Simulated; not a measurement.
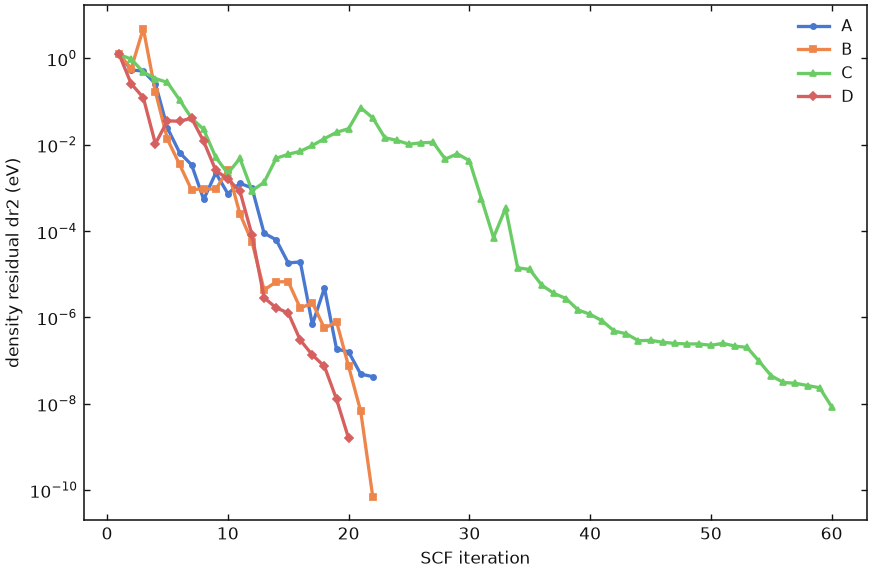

Several SCF runs on one cell, each with SCF settings of its own.
Mn₃Al (Fm-3m, 4 atoms in the cell); DFT r2SCAN, scalar-relativistic, plane waves, PAW; cutoff 500 eV, 12×12×12 k-mesh, Gaussian smearing of 0.1 eV, collinear spins.

A: preconditioner: resta
B: mixing history: 16 steps
C: mixing beta: 0.05
D: preconditioner: ldos

> Which runs converged, and in how many iterations?

Run D converged in 20 iterations. Run A converged in 22 iterations. Run B converged in 22 iterations. Run C converged in 60 iterations.

> Which is quickest by iteration count?

Run D (preconditioner: ldos), with 20 against 22 for the next.

The converged runs agree in energy within 1 meV per atom.

Timing: 4 timed runs behind this (r2SCAN single point; inputs of 4 atoms) needed 30 to 67 s of wall time each, on one thread of Intel Xeon 6975P-C (Granite Rapids). The hosts were shared with other jobs. The program was a development build.
